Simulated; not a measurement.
## The substitutional impurity Sb_O in ZnO (P6_3mc) at charge +1

How does the lattice of ZnO (P6_3mc) respond to Sb_O at charge +1, and which states lie at the filling edge? The model is a cell of 72 host atoms with 1 O taken out and 1 Sb put in.

Program: an electronic-structure code. Level of theory: plane-wave PAW DFT, r2SCAN; relaxation and single points of a defect supercell at fixed charge in a uniform background. Results are calculated unless marked as measured.

### Step 1. Set-up

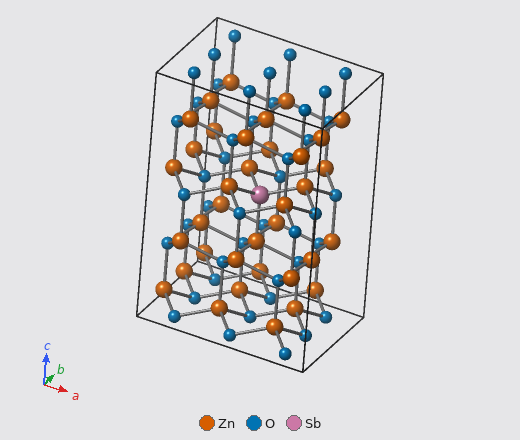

The starting structure, seen slightly off an axis (zinc orange, oxygen blue, antimony pink). Some periodic images of atoms are drawn too.

The cell holds 72 atoms: 36 Zn, 35 O and 1 Sb. Cell: a = 9.705 Å, b = 9.705 Å, c = 10.424 Å, α = 90.0°, β = 90.0°, γ = 120.0°. It derives from ZnO (space group P6_3mc). Nearest the centre at fractional (0.556, 0.444, 0.440): Sb35 at 0.00 Å, Zn30 at 1.97 Å, Zn62 at 1.97 Å, Zn38 at 1.97 Å, Zn33 at 1.98 Å, O32 at 3.21 Å, O64 at 3.21 Å, O28 at 3.21 Å. The cell carries charge +1.

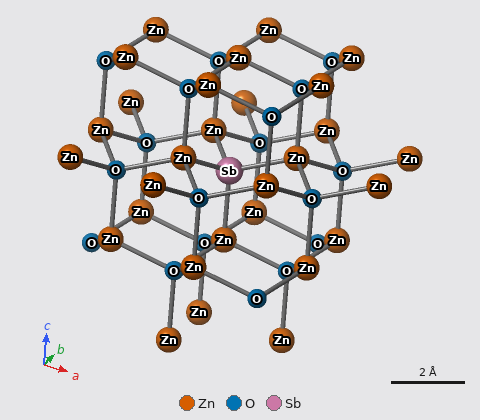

The atoms within 5 Å of the centre.

Structure file:

```xyz
72
Lattice="9.7047 0.0000 0.0000 -4.8523 8.4045 0.0000 0.0000 0.0000 10.4244" Properties=species:S:1:pos:R:3 pbc="T T T"
Zn    1.6174    0.9338    2.6083
Zn    0.0000    1.8677    0.0022
O     1.6174    0.9338    4.5862
O     0.0000    1.8677    1.9801
Zn    1.6174    0.9338    7.8205
Zn    0.0000    1.8677    5.2144
O     1.6174    0.9338    9.7984
O     0.0000    1.8677    7.1923
Zn    0.0000    3.7353    2.6083
Zn   -1.6174    4.6692    0.0022
O     0.0000    3.7353    4.5862
O    -1.6174    4.6692    1.9801
Zn    0.0000    3.7353    7.8205
Zn   -1.6174    4.6692    5.2144
O     0.0000    3.7353    9.7984
O    -1.6174    4.6692    7.1923
Zn   -1.6174    6.5368    2.6083
Zn   -3.2349    7.4707    0.0022
O    -1.6174    6.5368    4.5862
O    -3.2349    7.4707    1.9801
Zn   -1.6174    6.5368    7.8205
Zn   -3.2349    7.4707    5.2144
O    -1.6174    6.5368    9.7984
O    -3.2349    7.4707    7.1923
Zn    4.8523    0.9338    2.6083
Zn    3.2349    1.8677    0.0022
O     4.8523    0.9338    4.5862
O     3.2349    1.8677    1.9801
Zn    4.8523    0.9338    7.8205
Zn    3.2349    1.8677    5.2144
O     4.8523    0.9338    9.7984
O     3.2349    1.8677    7.1923
Zn    3.2349    3.7353    2.6083
Zn    1.6174    4.6692    0.0022
Sb    3.2349    3.7353    4.5862
O     1.6174    4.6692    1.9801
Zn    3.2349    3.7353    7.8205
Zn    1.6174    4.6692    5.2144
O     3.2349    3.7353    9.7984
O     1.6174    4.6692    7.1923
Zn    1.6174    6.5368    2.6083
Zn    0.0000    7.4707    0.0022
O     1.6174    6.5368    4.5862
O     0.0000    7.4707    1.9801
Zn    1.6174    6.5368    7.8205
Zn    0.0000    7.4707    5.2144
O     1.6174    6.5368    9.7984
O     0.0000    7.4707    7.1923
Zn    8.0872    0.9338    2.6083
Zn    6.4698    1.8677    0.0022
O     8.0872    0.9338    4.5862
O     6.4698    1.8677    1.9801
Zn    8.0872    0.9338    7.8205
Zn    6.4698    1.8677    5.2144
O     8.0872    0.9338    9.7984
O     6.4698    1.8677    7.1923
Zn    6.4698    3.7353    2.6083
Zn    4.8523    4.6692    0.0022
O     6.4698    3.7353    4.5862
O     4.8523    4.6692    1.9801
Zn    6.4698    3.7353    7.8205
Zn    4.8523    4.6692    5.2144
O     6.4698    3.7353    9.7984
O     4.8523    4.6692    7.1923
Zn    4.8523    6.5368    2.6083
Zn    3.2349    7.4707    0.0022
O     4.8523    6.5368    4.5862
O     3.2349    7.4707    1.9801
Zn    4.8523    6.5368    7.8205
Zn    3.2349    7.4707    5.2144
O     4.8523    6.5368    9.7984
O     3.2349    7.4707    7.1923
```

Known beforehand: the electronic dielectric constant, (5.30, 5.30, 5.34), and the static one, (10.07, 10.07, 10.93), from a response run on this crystal (DFPT, PBEsol) at that run's own cell.

The cell's shortest repeat is 9.7 Å.

### Step 2. Relaxing the atoms, r2SCAN

Each atom starts 0.05 Å or so off its site in a random direction: a symmetric start keeps its symmetry, and would miss off-centre moves and Jahn–Teller distortions. Forces are taken at one point at (¼, ¼, ¼). The cell holds 1 electron fewer than the neutral one, with a uniform background that keeps it neutral on the whole.

A first try with fixed occupations did not converge (100 cycles in all, 3.9 min). This run has a Fermi–Dirac width of 0.01 eV.

Contents of qp1.relax_smeared/input.yaml:

```yaml
crystal:
  lattice:
    - [3.23489549, 0.0, 0.0]
    - [-1.61744775, 2.80150168, 0.0]
    - [0.0, 0.0, 5.2122085]
  atoms:
    - { symbol: Zn, position: [0.66666667, 0.33333333, 0.50041752] }
    - { symbol: Zn, position: [0.33333333, 0.66666667, 0.00041752] }
    - { symbol: O, position: [0.66666667, 0.33333333, 0.87989248] }
    - { symbol: O, position: [0.33333333, 0.66666667, 0.37989248] }
  supercell: [3, 3, 2]
  defects: [{ substitution: { at: 34, symbol: Sb } }]
total_charge: 1
basis:
  ecutwfc: 500
  xc_grid: 2
hamiltonian:
  xc: r2scan
  pseudopotentials: { kind: paw, paw: { folder: soft_1 } }
kpoints:
  mp_grid: { grid: [1, 1, 1], shift: [0.25, 0.25, 0.25] }
scf:
  occupations: { method: fermi_dirac, width: 0.01 }
  max_iter: 100
output:
  forces: true
  charged_corrections: { epsilon: [5.3, 5.3, 5.34], static_epsilon: [10.07, 10.07, 10.93] }
relax:
  f_tol: 0.02
  max_steps: 80
  random_displacement: { amplitude: 0.05, seed: 3269 }
checkpoint:
  write: "../qp1.relax_smeared.run"
  compress: false
  write_wavefunctions: true
  write_every: 100000
```

The run is started by

```
> dft run input.yaml --threads 4 --pin off --max-ram 15073MiB --backend cpu --events-out ev --progress --plain --runs-dir out
```

Numbers of over 12 decimals in the logs are rounded to 6 here.

Output:

```text
[... repeated set-up lines and file paths are left out, and long positions are rounded to six places ...]
Engine: dft, aarch64-unknown-linux-gnu
Pseudopotentials: kind: paw
Pseudopotential: Zn, paw, valence charge 12, recommended cutoff 500 eV (meta_gga), soft_1/Zn.paw
Pseudopotential: O, paw, valence charge 6, recommended cutoff 500 eV (meta_gga), soft_1/O.paw
Pseudopotential: Sb, paw, valence charge 15, recommended cutoff 500 eV (meta_gga), soft_1/Sb.paw
Functional definition: r2SCAN
  parameter k0 = 0.174
  parameter k1 = 0.065
  parameter a1 = 4.9479
  exchange = r2scan_x(k0 = k0, k1 = k1, a1 = a1)
  correlation = r2scan_c
Crystal: 72 atoms, lattice volume = 850.248 Å³
Basis set: ecut = 500 eV, 21561 PW (Γ), exchange–correlation on 144×144×160 points (8 copies of the dense FFT grid, shifted against one another)
Bands: 400, of which v1, the nominal top of the filled ones, is band 328 counted from 1 (327 counted from 0)
Symmetry: 1 space group operations
k-points: 1
Non-local potential: Zn, projectors of the file, l = 0: 2, l = 1: 2, l = 2: 3, l = 3: 1
Non-local potential: O, projectors of the file, l = 0: 2, l = 1: 2, l = 2: 1
Non-local potential: Sb, projectors of the file, l = 0: 2, l = 1: 2, l = 2: 2, l = 3: 1
PAW form: soft (Blöchl's): semilocal exchange-correlation on the pseudo side does not see the compensation charge
PAW frozen core: Zn, regenerated for the run's functional (the file was generated under x = pbe(κ = 0.804, μ = 0.219515), c = pbe(β = 0.066725))
PAW frozen core: O, regenerated for the run's functional (the file was generated under x = pbe(κ = 0.804, μ = 0.219515), c = pbe(β = 0.066725))
PAW frozen core: Sb, regenerated for the run's functional (the file was generated under x = pbe(κ = 0.804, μ = 0.219515), c = pbe(β = 0.066725))
PAW one-centre angular grid: Zn, 590 points (default); XC on 160 Gauss nodes
PAW one-centre angular grid: O, 302 points (default); XC on 160 Gauss nodes
PAW one-centre angular grid: Sb, 590 points (default); XC on 160 Gauss nodes
Initial density: superposition of atomic densities (chi_scale 0.1, normalization cell, long waves kept (reshape's long-wave potential 0.61 eV rms))
Initial wavefunctions: pseudopotential atomic-orbital guess
Functional: x = r2scan, c = r2scan; τ floored in thin density (d = 2e-4 eV/Å³)
SCF iter   1: F=—  HF=-146167.479821 eV  |F-HF|=—  |Δ(HF+E_count)|=         —  Δρ=1.28e-1  dr2=1.00e2  dr2_τ=1.49e0  ethr=3.10e-3  ⟨swp⟩=7.0  Hψ=2092  notcnv=0  defer=38
preconditioner: auto → Resta (q_TF=auto, 2.613 Å⁻¹)  ε∞=5.8  [insulator: Δε(μ)=0.131 eV  Ē_g=14.778 eV  σ=0.010 eV  W_gap=1.00  n_scr=242 (ndim 8)  ℏωp=32.4 eV  f_vac=0.000  D(μ)=0.56/eV (n_scr^D=0)  ε∞_Penn≈5.8]
SCF iter   2: F=—  HF=-146144.611460 eV  |F-HF|=—  |Δ(HF+E_count)|=    2.29e1  Δρ=3.46e-2  dr2=1.40e1  dr2_τ=5.04e-1  ethr=3.10e-3  ⟨swp⟩=3.0  Hψ=1089  notcnv=0  defer=65
SCF iter   3: F=—  HF=-146142.742438 eV  |F-HF|=—  |Δ(HF+E_count)|=    1.87e0  Δρ=2.55e-2  dr2=5.81e0  dr2_τ=2.07e-1  ethr=2.14e-3  ⟨swp⟩=3.0  Hψ=758  notcnv=0  defer=65
SCF iter   4: F=—  HF=-146142.797563 eV  |F-HF|=—  |Δ(HF+E_count)|=   5.51e-2  Δρ=1.85e-2  dr2=3.29e0  dr2_τ=2.45e-1  ethr=8.86e-4  ⟨swp⟩=3.0  Hψ=644  notcnv=0  defer=65
SCF iter   5: F=—  HF=-146142.451111 eV  |F-HF|=—  |Δ(HF+E_count)|=   3.46e-1  Δρ=8.21e-3  dr2=5.06e-1  dr2_τ=1.44e-2  ethr=5.02e-4  ⟨swp⟩=2.0  Hψ=748  notcnv=0  defer=65
SCF iter   6: F=—  HF=-146142.737726 eV  |F-HF|=—  |Δ(HF+E_count)|=   2.87e-1  Δρ=1.29e-2  dr2=1.77e0  dr2_τ=7.50e-2  ethr=7.71e-5  ⟨swp⟩=3.0  Hψ=674  notcnv=0  defer=65  recentre
SCF iter   7: F=—  HF=-146142.594812 eV  |F-HF|=—  |Δ(HF+E_count)|=   1.43e-1  Δρ=6.41e-3  dr2=5.83e-1  dr2_τ=1.39e-2  ethr=7.71e-5  ⟨swp⟩=2.0  Hψ=665  notcnv=0  defer=65
SCF iter   8: F=—  HF=-146142.581581 eV  |F-HF|=—  |Δ(HF+E_count)|=   1.32e-2  Δρ=4.42e-3  dr2=2.89e-1  dr2_τ=8.28e-3  ethr=7.71e-5  ⟨swp⟩=2.0  Hψ=630  notcnv=0  defer=65
SCF iter   9: F=—  HF=-146142.573614 eV  |F-HF|=—  |Δ(HF+E_count)|=   7.97e-3  Δρ=2.18e-3  dr2=6.65e-2  dr2_τ=5.31e-4  ethr=4.40e-5  ⟨swp⟩=2.0  Hψ=463  notcnv=0  defer=65
SCF iter  10: F=—  HF=-146142.572291 eV  |F-HF|=—  |Δ(HF+E_count)|=   1.32e-3  Δρ=3.27e-4  dr2=8.69e-4  dr2_τ=1.11e-4  ethr=1.01e-5  ⟨swp⟩=3.0  Hψ=342  notcnv=0  defer=65
SCF iter  11: F=—  HF=-146142.573415 eV  |F-HF|=—  |Δ(HF+E_count)|=   1.12e-3  Δρ=3.89e-4  dr2=1.57e-3  dr2_τ=6.43e-5  ethr=1.33e-7  ⟨swp⟩=3.0  Hψ=666  notcnv=0  defer=65
SCF iter  12: F=—  HF=-146142.573409 eV  |F-HF|=—  |Δ(HF+E_count)|=   6.10e-6  Δρ=3.77e-4  dr2=1.81e-3  dr2_τ=5.02e-5  ethr=1.33e-7  ⟨swp⟩=2.0  Hψ=659  notcnv=0  defer=65
SCF iter  13: F=—  HF=-146142.573327 eV  |F-HF|=—  |Δ(HF+E_count)|=   8.20e-5  Δρ=1.54e-4  dr2=2.93e-4  dr2_τ=4.54e-6  ethr=1.33e-7  ⟨swp⟩=2.0  Hψ=344  notcnv=0  defer=65
SCF iter  14: F=—  HF=-146142.573319 eV  |F-HF|=—  |Δ(HF+E_count)|=   8.08e-6  Δρ=5.01e-5  dr2=2.55e-5  dr2_τ=1.02e-6  ethr=4.46e-8  ⟨swp⟩=2.0  Hψ=618  notcnv=0  defer=65
SCF iter  15: F=—  HF=-146142.573321 eV  |F-HF|=—  |Δ(HF+E_count)|=   1.63e-6  Δρ=5.84e-5  dr2=4.71e-5  dr2_τ=1.25e-6  ethr=1.52e-9  ⟨swp⟩=4.0  Hψ=1350  notcnv=0
SCF iter  16: F=—  HF=-146142.573321 eV  |F-HF|=—  |Δ(HF+E_count)|=   4.01e-7  Δρ=3.71e-5  dr2=1.88e-5  dr2_τ=5.50e-7  ethr=3.89e-9  ⟨swp⟩=2.0  Hψ=618  notcnv=0  defer=65
SCF iter  17: F=-146142.573316 eV  HF=-146142.573320 eV  |F-HF|=4.02e-6  |Δ(HF+E_count)|=   4.70e-7  Δρ=1.85e-5  dr2=4.73e-6  dr2_τ=5.40e-8  ethr=1.52e-9  ⟨swp⟩=4.0  Hψ=1028  notcnv=0
SCF 1 converged in 17 iterations: F = -146142.573316 eV  dr2 = 4.73e-6
  greatest PAW one-centre occupation: 0.996 electrons in one spin orbital (limit 2), on the Sb atom at site 34 (counted from 0), in its partial waves of l = 2
relax step   1: F+E_penalty+E_count = -146142.57331604 eV  Δ(F+E_penalty+E_count) = +0.000e0 eV  max|allowed force component| = 1.215e1 eV/Å  Δτ_max = 0.0000 Å  (17 SCF iters, dr2 threshold 1.00e-5 eV, accepted)
[... the SCF cycles and remarks between the steps are left out from here to the last step ...]
relax step   2: F+E_penalty+E_count = -146148.65376184 eV  Δ(F+E_penalty+E_count) = -6.080e0 eV  max|allowed force component| = 4.688e0 eV/Å  Δτ_max = 0.1949 Å  (28 SCF iters, dr2 threshold 1.00e-4 eV, accepted)
relax step   3: F+E_penalty+E_count = -146151.21774760 eV  Δ(F+E_penalty+E_count) = -2.564e0 eV  max|allowed force component| = 1.849e0 eV/Å  Δτ_max = 0.1737 Å  (21 SCF iters, dr2 threshold 1.00e-4 eV, accepted)
[...]
relax step  10: F+E_penalty+E_count = -146152.28636828 eV  Δ(F+E_penalty+E_count) = -3.617e-2 eV  max|allowed force component| = 1.576e-1 eV/Å  Δτ_max = 0.0432 Å  (5 SCF iters, dr2 threshold 1.00e-4 eV, accepted)
relax step  11: F+E_penalty+E_count = -146152.33124136 eV  Δ(F+E_penalty+E_count) = -4.487e-2 eV  max|allowed force component| = 1.913e-1 eV/Å  Δτ_max = 0.1459 Å  (8 SCF iters, dr2 threshold 3.28e-6 eV, accepted)
relax step  12: F+E_penalty+E_count = -146152.34690032 eV  Δ(F+E_penalty+E_count) = -1.566e-2 eV  max|allowed force component| = 6.519e-2 eV/Å  Δτ_max = 0.0605 Å  (7 SCF iters, dr2 threshold 4.84e-6 eV, accepted)
relax step  13: F+E_penalty+E_count = -146152.35096119 eV  Δ(F+E_penalty+E_count) = -4.061e-3 eV  max|allowed force component| = 6.304e-2 eV/Å  Δτ_max = 0.0296 Å  (7 SCF iters, dr2 threshold 4.93e-7 eV, accepted)
relax step  14: F+E_penalty+E_count = -146152.35295474 eV  Δ(F+E_penalty+E_count) = -1.994e-3 eV  max|allowed force component| = 5.671e-2 eV/Å  Δτ_max = 0.0230 Å  (7 SCF iters, dr2 threshold 4.61e-7 eV, accepted)
relax step  15: F+E_penalty+E_count = -146152.35376312 eV  Δ(F+E_penalty+E_count) = -8.084e-4 eV  max|allowed force component| = 2.753e-2 eV/Å  Δτ_max = 0.0188 Å  (5 SCF iters, dr2 threshold 2.60e-6 eV, accepted)
SCF iter   1: F=—  HF=-146152.352430 eV  |F-HF|=—  |Δ(HF+E_count)|=         —  Δρ=3.83e-4  dr2=7.12e-4  dr2_τ=3.00e-3  ethr=9.29e-7  ⟨swp⟩=6.0  Hψ=1119  notcnv=0  defer=65
SCF iter   2: F=—  HF=-146152.353343 eV  |F-HF|=—  |Δ(HF+E_count)|=   9.13e-4  Δρ=1.90e-4  dr2=1.27e-4  dr2_τ=5.43e-6  ethr=1.09e-7  ⟨swp⟩=2.0  Hψ=789  notcnv=0  defer=65
SCF iter   3: F=—  HF=-146152.353348 eV  |F-HF|=—  |Δ(HF+E_count)|=   5.20e-6  Δρ=6.01e-5  dr2=2.11e-5  dr2_τ=1.53e-6  ethr=1.93e-8  ⟨swp⟩=2.0  Hψ=663  notcnv=0  defer=65
SCF iter   4: F=—  HF=-146152.354046 eV  |F-HF|=—  |Δ(HF+E_count)|=   6.98e-4  Δρ=2.53e-5  dr2=3.01e-6  dr2_τ=2.72e-7  ethr=3.21e-9  ⟨swp⟩=2.0  Hψ=663  notcnv=0  defer=65
SCF iter   5: F=—  HF=-146152.354046 eV  |F-HF|=—  |Δ(HF+E_count)|=   1.35e-7  Δρ=6.70e-6  dr2=3.58e-7  dr2_τ=1.44e-8  ethr=4.58e-10  ⟨swp⟩=2.0  Hψ=663  notcnv=0  defer=65
SCF iter   6: F=—  HF=-146152.354046 eV  |F-HF|=—  |Δ(HF+E_count)|=   5.81e-8  Δρ=4.48e-6  dr2=1.38e-7  dr2_τ=7.41e-9  ethr=1.52e-11  ⟨swp⟩=4.0  Hψ=1388  notcnv=0
SCF iter   7: F=-146152.354046 eV  HF=-146152.354046 eV  |F-HF|=4.05e-9  |Δ(HF+E_count)|=   2.25e-8  Δρ=1.42e-6  dr2=1.64e-8  dr2_τ=6.32e-10  ethr=1.52e-11  ⟨swp⟩=4.0  Hψ=1348  notcnv=0
SCF 16 converged in 7 iterations: F = -146152.354046 eV  dr2 = 1.64e-8
relax step  16: F+E_penalty+E_count = -146152.35404592 eV  Δ(F+E_penalty+E_count) = -2.828e-4 eV  max|allowed force component| = 1.009e-2 eV/Å  Δτ_max = 0.0061 Å  (7 SCF iters, accepted)
NSCF: frozen V_eff on 1 k-points
the band table was solved once a step of the walk had ended and its energy, with any forces and stress, was formed, with the checks that follow a solve (1366 applications of the Hamiltonian). They found nothing against the state; [...]
iter 1 solved again at ethr=2.50e-12 eV; its pass at ethr=3.10e-3 eV (dr2=1.64e-8 eV) is discarded
SCF iter   1: F=—  HF=-146152.354046 eV  |F-HF|=—  |Δ(HF+E_count)|=         —  Δρ=1.42e-6  dr2=1.64e-8  dr2_τ=6.32e-10  ethr=2.50e-12  ⟨swp⟩=2.0  Hψ=1394  notcnv=0
SCF iter   2: F=-146152.354046 eV  HF=-146152.354046 eV  |F-HF|=8.73e-10  |Δ(HF+E_count)|=  4.66e-10  Δρ=7.20e-7  dr2=6.29e-9  dr2_τ=1.31e-10  ethr=2.50e-12  ⟨swp⟩=3.0  Hψ=1060  notcnv=0
SCF 17 converged in 2 iterations: F = -146152.354046 eV  dr2 = 6.29e-9
NSCF: frozen V_eff on 1 k-points
the band table was solved once a step of the walk had ended and its energy, with any forces and stress, was formed, with the checks that follow a solve (1126 applications of the Hamiltonian). They found nothing against the state; [...]
SCF converged after 2 iterations
Free energy (F): -146152.354046 eV
Harris-Foulkes:  -146152.354046 eV  (|F-HF|=8.73e-10)
Internal energy: -146152.354046 eV  (E = F + TS)
E sigma→0 (E₀):  -146152.354046 eV
Fermi energy:    8.734790 eV
--- Per-component energies (eV) ---
  E_band       = 883.842589
  E_kinetic    = 11340.347111
  E_local      = -80591.113682  (includes V_loc(G=0)·N_el)
  E_nonlocal   = 32134.854291
  E_hartree    = 30464.376686
  E_xc         = -5063.586159
  E_vxc        = -5476.784205  (∫ρ·V_xc dr)
  E_paw        = -79397.912993  (= ΣΔE_a)
  E_vpaw       = -17773.765240  (= ΣTr[D̂ρ^β])
  E_aug_tail   = 0.011412  (compensation charges beyond the density's cutoff)
  E_vtau       = 321.539429  (kinetic-family band-sum trace: ∫τ·v_τ [+ j·A + Jᵃ·Aᵃ] dr)
  E_ewald      = -55032.144622
  E_core_change = -7.186090  (= ΣΔE_core)
  E_smearing   = -0.000000  (= −TS)
  E_closure    = -0.000000  (closes the sum)
  E_deformation_potential = 14.546128  (in the stress; not in F)
  Σ components = -146152.354046   (vs F -146152.354046, Δ=0.00e0)
--- Forces (eV/Å), atoms counted from 1 ---
  atom   1  Zn     0.00135219    -0.00006631     0.00014983
  atom   2  Zn     0.00154784     0.00122892     0.00084527
  [... 25 atoms left out ...]
  atom  28  O     -0.00089147    -0.00027456    -0.00120829
  [... 1 atom left out ...]
  atom  30  Zn     0.00047334    -0.00108499     0.00259196
  [... 1 atom left out ...]
  atom  32  O     -0.00162914    -0.00173212    -0.00331693
  atom  33  Zn     0.00714519    -0.00282904     0.00742118
  [... 1 atom left out ...]
  atom  35  Sb     0.00547438    -0.00320657    -0.01017530
  [... 2 atoms left out ...]
  atom  38  Zn    -0.00016197    -0.00018647     0.00268181
  [... 1 atom left out ...]
  atom  40  O     -0.00108154     0.00015553     0.00239974
  [... 19 atoms left out ...]
  atom  60  O     -0.00026500     0.00124933    -0.00123694
  [... 1 atom left out ...]
  atom  62  Zn     0.00334555     0.00143196     0.00343361
  [... 1 atom left out ...]
  atom  64  O      0.00060148     0.00154534    -0.00296727
  [... 8 atoms left out ...]
  max |Σ_I F_I| component: 7.69e-3 eV/Å
--- Charged-cell corrections in eV (Makov–Payne, q = +1.000 e, ε = [10.070, 10.070, 10.930]) ---
  F (periodic)     = -146152.354046  (uncorrected; the corrections below are reported, never added to it)
  E_corr1          = +0.209311  (monopole, q²α_M/2ε̄L, of the cell on which ε is isotropic)
  F Makov-Payne    = -146152.144735  (F + E_corr1; no measured alignment; for a localised charge, not one spread in a band: unchecked)
  no potential alignment in this run, which stands beside a crystal: run the host's input off dft write-host-input, and read the two finished runs by dft place-levels (neither reads a slab, a wire or a sheet, whose cell leaves a vacuum)
--- Band table (eV) ---
  k-point 0: bands = ["-20.6831", "-20.6086", "-20.5903", "-20.3363", [... 392 left out ...] "17.8024", "17.9411", "18.0516", "18.1096"]
--- Relaxed structure (16 steps of the walk, 16 accepted, 0 SCFs on fresh bases) ---
  F+E_penalty+E_count = -146152.35404592 eV   max|allowed force component| = 1.009e-2 eV/Å
  atoms:
    - { symbol: Zn, position: [0.226564, 0.111213, 0.250146] }
    - { symbol: Zn, position: [0.108631, 0.219423, 0.005834] }
    [... 25 atoms left out ...]
    - { symbol: O, position: [0.433448, 0.190967, 0.163761] }
    [... 1 atom left out ...]
    - { symbol: Zn, position: [0.414941, 0.192267, 0.508061] }
    [... 1 atom left out ...]
    - { symbol: O, position: [0.442522, 0.221573, 0.694588] }
    - { symbol: Zn, position: [0.585681, 0.415539, 0.157143] }
    [... 1 atom left out ...]
    - { symbol: Sb, position: [0.543257, 0.455956, 0.388187] }
    [... 2 atoms left out ...]
    - { symbol: Zn, position: [0.425456, 0.574367, 0.530240] }
    [... 1 atom left out ...]
    - { symbol: O, position: [0.441286, 0.559418, 0.714119] }
    [... 19 atoms left out ...]
    - { symbol: O, position: [0.810120, 0.567627, 0.163635] }
    [... 1 atom left out ...]
    - { symbol: Zn, position: [0.806834, 0.584583, 0.507604] }
    [... 1 atom left out ...]
    - { symbol: O, position: [0.779215, 0.558255, 0.694582] }
    [... 8 atoms left out ...]
```

Run time: 12 min. Hardware: 4 threads of Arm Neoverse V1, shared host; peak memory 2.9 GiB.

[end of part 1 of 2]

[Logs are printed without paths, hosts, clocks, repeated set-up lines and the standing remarks that a program may print on its own settings, such as how far it seeks lower states.]

[Hosts, paths, dates, database ids (printed as entryN), source tags and the programs' standing remarks are cut or masked in the printed files.]

[A defect's name tells the site on which it was built; relaxed atoms can leave that site.]

[For some hosts the program warned that the k-mesh of the response run may be too coarse for force constants and the static dielectric constant; such warnings are not shown here.]
